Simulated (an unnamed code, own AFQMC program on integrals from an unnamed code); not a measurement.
# Si₂H₃ (doublet): AFQMC on the coupled-cluster ladder at distance Si1–Si2 = 1.919 Å, cc-pVDZ, part 2 of 2

unnamed code, Gaussian basis, and an in-house AFQMC program on its integrals; all values are calculated; cc-pVDZ, frozen cores.

## Step 9: CCSDT(Q) on UHF

File in.yaml:

```yaml
crystal:
  periodic: [false, false, false]
  atoms:
    - {symbol: Si, position_ang: [0.005250, 0.000000, 0.883493]}
    - {symbol: Si, position_ang: [0.006891, 0.000000, -1.035506]}
    - {symbol: H, position_ang: [0.568865, 1.206193, 1.555156]}
    - {symbol: H, position_ang: [-1.476039, -0.000005, 1.125417]}
    - {symbol: H, position_ang: [0.568873, -1.206189, 1.555156]}
basis:
  gaussian: {orbitals: cc-pVDZ}
magnetization: {spin_polarized: true, initial_magnetization: 1}
correlation: {method: ccsdt_q, electrons: outside_noble_gas}
```

On the command line:

```console
dft run in.yaml --threads 1 --pin off --events-out ev --progress --plain --max-ram 1382MiB
```

Log, shortened:

```text
Functional definition: HF
  name "HF"
  cite "Fock, Z. Phys. 61, 126 (1930) doi:10.1007/BF01340294"
  parent pbe
[...]
979 factors; integrals over basis functions are off by at most 1.7e-7 eV
[...]
mean field -15767.71580720 eV, -579.4528681728 hartree, gradient 5.3e-6 eV, S^2 1.150137; 19 other end points of the search recorded, 0 dependent functions left out
determinant -15767.71580720 eV, -579.4528681728 hartree, with singles and doubles -15773.33428811 eV, -579.6593435379 hartree
determinant -15767.67583364 eV, -579.4513991719 hartree, with singles and doubles -15773.33303016 eV, -579.6592973094 hartree
determinant -15767.43974380 eV, -579.4427230301 hartree, with singles and doubles -15773.00243333 eV, -579.6471480999 hartree
determinant -15767.30264806 eV, -579.4376848547 hartree, with singles and doubles -15773.07888873 eV, -579.6499577841 hartree
[...]
determinant -15767.43974380 eV, -579.4427230301 hartree, with singles and doubles -15773.05731826 eV, -579.6491650839 hartree
determinant -15767.30264806 eV, -579.4376848547 hartree, with singles and doubles -15773.07904505 eV, -579.6499635287 hartree
determinant -15767.62285786 eV, -579.4494523476 hartree, with singles and doubles -15773.38987172 eV, -579.6613861980 hartree
10 core orbitals not correlated: weight in the atoms' cores, before any rotation towards them, 1.000 or more for the frozen orbitals, at most 0.000 for the correlated occupied ones
reference -15767.71580720 eV, -579.4528681728 hartree; 6, 5 occupied and 35, 36 virtual orbitals, 979 factors
second order -4.34789000 eV of doubles, -0.00000000 eV of singles
cycle   1  -5.15419746 eV  change   -8.1e-1 eV  update   8.9e-2
[...]
cycle  30  -5.86913251 eV  change    5.5e-7 eV  update   4.4e-7
perturbative correction -0.00932042 eV, -0.0003425193 hartree
Total energy: -15773.59426013 eV, -579.6688973337 hartree
```

It took 25 s on 1 thread of AMD EPYC 9R45 (Zen 5), shared host; peak memory 0.45 GiB.

From the report: ⟨S²⟩ of the determinant 1.150 (pure doublet: 0.75); correlation -5.8785 eV; T1 0.087; largest double amplitude 0.12.

## Step 10: Phaseless AFQMC, CISD trial on UHF

It reads the integrals that the CCSD(T) run on this determinant wrote.

On the command line:

```console
afqmc ham --method phaseless --trial cisd --walkers 60 --populations 1 --least-time 40 --time-step 0.005 --steps-per-block 50 --equilibration-blocks 28 --max-blocks 300 --target-error 0.0004 --factor-cut 1e-05 --start spin_pure --seed 9459 --release-times 0.24,0.51,0.99,1.62,2.4 --release-step 0.03 --release-every 4 --taylor-order 6
```

Log:

```text
orbitals 41  electrons 6 5  factors 316 of 496
reference energy -579.45286609 Eh
CCSD correlation -0.20806303 Eh in 17 cycles, weight of the determinant in the CISD state 0.7593
energy of the start -579.634959 Eh
 block  time / (1/Eh)  mean weight  energy / Eh
     1     0.250  0.9993  -579.642342
     2     0.500  0.9995  -579.647696
     3     0.750  1.0006  -579.651269
     4     1.000  0.9985  -579.653319
     5     1.250  1.0015  -579.657890
     6     1.500  1.0004  -579.665738
     7     1.750  0.9991  -579.666673
     8     2.000  1.0004  -579.671937
     9     2.250  0.9993  -579.673329
    10     2.500  0.9997  -579.670112
    17     4.250  1.0006  -579.668240
    25     6.250  0.9999  -579.665224
    33     8.250  0.9985  -579.670520
    41    10.250  0.9990  -579.660676
    49    12.250  1.0015  -579.679917
    57    14.250  0.9978  -579.667198
    65    16.250  1.0005  -579.671887
    73    18.250  1.0022  -579.670202
    81    20.250  1.0008  -579.667874
    89    22.250  0.9975  -579.667026
    97    24.250  1.0022  -579.666480
   105    26.250  0.9986  -579.660997
   113    28.250  0.9990  -579.665888
   121    30.250  1.0004  -579.671063
   129    32.250  1.0016  -579.663130
   137    34.250  1.0011  -579.666432
   145    36.250  1.0015  -579.668871
   153    38.250  1.0012  -579.668012
   161    40.250  0.9993  -579.667099
   169    42.250  1.0002  -579.659207
   177    44.250  1.0010  -579.670674
   185    46.250  0.9992  -579.667104
   193    48.250  0.9982  -579.667698
   201    50.250  1.0005  -579.674315
   209    52.250  0.9998  -579.661113
   217    54.250  0.9984  -579.667495
   225    56.250  0.9996  -579.664682
   233    58.250  0.9985  -579.668643
   241    60.250  1.0004  -579.666622
   249    62.250  0.9994  -579.660240
   257    64.250  1.0000  -579.665137
   265    66.250  0.9995  -579.668310
   273    68.250  1.0001  -579.665820
   281    70.250  1.0000  -579.668626
   289    72.250  0.9997  -579.671992
   297    74.250  0.9985  -579.672917
   305    76.250  1.0001  -579.668708
   313    78.250  1.0006  -579.676679
   321    80.250  1.0008  -579.670507
blocks merged  error / Eh  count
     1  0.000281  300
     2  0.000355  150
     4  0.000457  75
     8  0.000549  37
    16  0.000639  18
    32  0.000678  9
released: time / (1/Eh)  energy / Eh  error  mean overlap
  0.24  -579.668168  0.000565  0.9991
  0.51  -579.668811  0.000606  0.9976
  0.99  -579.668635  0.000616  0.9991
  1.62  -579.669173  0.000672  1.0039
  2.40  -579.670163  0.000908  0.9894
energy -579.668190 +/- 0.000639 Eh
```

Energy -15773.5750 ± 0.0174 eV. Caveats: constraint bias not in the error; error above the target.

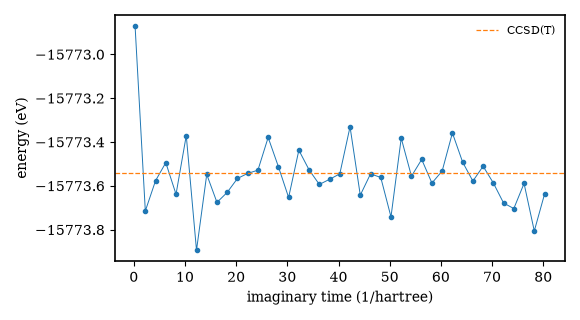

Block energies along the walk.

## Step 11: Phaseless AFQMC, single-determinant trial on UHF

It reads the integrals that the CCSD(T) run on this determinant wrote.

On the command line:

```console
afqmc ham --method phaseless --trial hf --walkers 120 --populations 1 --least-time 40 --time-step 0.005 --steps-per-block 20 --equilibration-blocks 112 --max-blocks 600 --target-error 0.0012000000000000001 --factor-cut 1e-05 --start spin_pure --seed 4908 --taylor-order 6
```

Log:

```text
orbitals 41  electrons 6 5  factors 316 of 496
reference energy -579.45286609 Eh
CCSD correlation -0.20806303 Eh in 17 cycles, weight of the determinant in the CISD state 0.7593
energy of the start -579.456773 Eh
 block  time / (1/Eh)  mean weight  energy / Eh
     1     0.100  1.0009  -579.489105
     2     0.200  1.0006  -579.519259
     3     0.300  1.0004  -579.537899
     4     0.400  1.0019  -579.557735
     5     0.500  1.0004  -579.571322
     6     0.600  1.0010  -579.584921
     7     0.700  1.0011  -579.596760
     8     0.800  1.0011  -579.596430
     9     0.900  1.0012  -579.601657
    10     1.000  1.0011  -579.612024
    18     1.800  0.9993  -579.656659
    35     3.500  0.9990  -579.667754
    52     5.200  1.0001  -579.668121
    69     6.900  0.9998  -579.670891
    86     8.600  1.0005  -579.668500
   103    10.300  0.9991  -579.661665
   120    12.000  1.0004  -579.676724
   137    13.700  0.9995  -579.690126
   154    15.400  0.9985  -579.658157
   171    17.100  1.0005  -579.671126
   188    18.800  0.9998  -579.657258
   205    20.500  0.9985  -579.662964
   222    22.200  0.9999  -579.664928
   239    23.900  0.9996  -579.660176
   256    25.600  1.0005  -579.672831
   273    27.300  0.9999  -579.678605
   290    29.000  1.0009  -579.674882
   307    30.700  1.0011  -579.659913
   324    32.400  0.9996  -579.659014
   341    34.100  0.9988  -579.669229
   358    35.800  0.9986  -579.698816
   375    37.500  0.9999  -579.668298
   392    39.200  0.9995  -579.683716
   409    40.900  1.0007  -579.689281
   426    42.600  1.0015  -579.686615
   443    44.300  0.9988  -579.678836
   460    46.000  1.0018  -579.661256
   477    47.700  0.9993  -579.661502
   494    49.400  0.9998  -579.672095
   511    51.100  1.0003  -579.652895
   528    52.800  0.9990  -579.648533
   545    54.500  1.0009  -579.669198
   562    56.200  0.9978  -579.657447
   579    57.900  1.0003  -579.656536
   596    59.600  0.9986  -579.664174
   613    61.300  1.0005  -579.679020
   630    63.000  0.9991  -579.658254
   647    64.700  0.9985  -579.663566
   664    66.400  1.0003  -579.665158
   681    68.100  1.0000  -579.675634
   698    69.800  0.9999  -579.669976
blocks merged  error / Eh  count
     1  0.000466  600
     2  0.000625  300
     4  0.000837  150
     8  0.001062  75
    16  0.001277  37
    32  0.001442  18
    64  0.001769  9
energy -579.666493 +/- 0.001442 Eh
```

Hardware: 1 thread of AMD EPYC 9R45 (Zen 5), shared host.

Energy -15773.5288 ± 0.0392 eV. Caveats: constraint bias not in the error. The error still grows with block length (0.0347 to 0.0481 eV), so the bar may be too small.

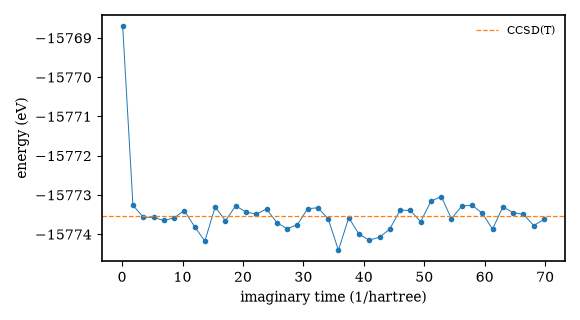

Block energies along the walk.

## Step 12: Free-projection AFQMC, CISD trial on UHF

It reads the integrals that the CCSD(T) run on this determinant wrote.

On the command line:

```console
afqmc ham --method free --trial cisd --walkers 60 --time-step 0.03 --max-blocks 80 --target-error 0.0004 --factor-cut 1e-05 --seed 4359 --times 0,0.21,0.42,0.81,1.2,1.8,2.4,3 --taylor-order 8
```

Log:

```text
orbitals 41  electrons 6 5  factors 316 of 496
reference energy -579.45286609 Eh
CCSD correlation -0.20806303 Eh in 17 cycles, weight of the determinant in the CISD state 0.7593
repeat  energy at the last time / Eh  error
    10  -579.669217  0.001054
    20  -579.668290  0.001027
    30  -579.668403  0.000819
    40  -579.669377  0.000742
    50  -579.669608  0.000691
    60  -579.669823  0.000616
    70  -579.669781  0.000596
    80  -579.669394  0.000597
time / (1/Eh)  energy / Eh  error  mean overlap
  0.00  -579.660946  0.000257  1.3160
  0.21  -579.663256  0.000271  1.3149
  0.42  -579.664745  0.000298  1.3198
  0.81  -579.666409  0.000366  1.3244
  1.20  -579.667551  0.000387  1.3250
  1.80  -579.668656  0.000526  1.3092
  2.40  -579.668394  0.000451  1.3229
  3.00  -579.669394  0.000597  1.3097
energy -579.669394 +/- 0.000597 Eh
```

Hardware: 1 thread of AMD EPYC 9R45 (Zen 5), shared host.

Energy -15773.6078 ± 0.0162 eV. Caveats: remainder of the start not in the error; start is not spin pure.

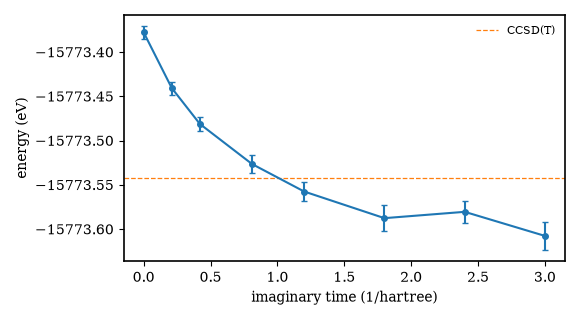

Energy against projection time, with error bars.

## Step 13: All levels side by side

On the UHF determinant, counted from CCSDT(Q) (a yardstick, not exact):

```
                                                             level  energy (eV)  from CCSDT(Q) (kcal/mol)  statistical error (kcal/mol)
                                                                HF  -15767.7158                   +135.56                                       
                                                               MP2  -15772.0636                    +35.30                                       
                                                              CCSD  -15773.3774                     +5.00                                       
                                                           CCSD(T)  -15773.5419                     +1.21                                       
                                                          CCSDT(Q)  -15773.5943                      0.00                                       
               Phaseless AFQMC, CISD trial, step 0.005, 60 walkers  -15773.5750                     +0.44                          0.40
Phaseless AFQMC, single-determinant trial, step 0.005, 120 walkers  -15773.5288                     +1.51                          0.90
          Free-projection AFQMC, CISD trial, step 0.03, 60 walkers  -15773.6078                     -0.31                          0.37
```

The functionals' totals stand on their own zeros and serve differences with other points: PBE -15791.035 eV; r2SCAN -15797.745 eV; PBE0 -15792.659 eV; B3LYP -15800.475 eV; wB97M-V -15797.920 eV; B2PLYP -15792.207 eV.

## Step 14: Summary of results

This closing draws on all 2 parts.

```
                                                      quantity                  value
                                  CCSD(T) on UHF from CCSDT(Q)         +1.21 kcal/mol
              Phaseless AFQMC, CISD trial on UHF from CCSDT(Q)  +0.44 ± 0.40 kcal/mol
Phaseless AFQMC, single-determinant trial on UHF from CCSDT(Q)  +1.51 ± 0.90 kcal/mol
        Free-projection AFQMC, CISD trial on UHF from CCSDT(Q)  -0.31 ± 0.37 kcal/mol
```

In words: On UHF the phaseless walk with the CISD trial lies +0.44 kcal/mol from CCSDT(Q), within three error bars. Free projection has no constraint; at the last time it gives -0.31 ± 0.37 kcal/mol, and from a start that isn't spin pure other spins can mix in. Error bars are statistical and leave out the constraint, the time step and what remains of the start.
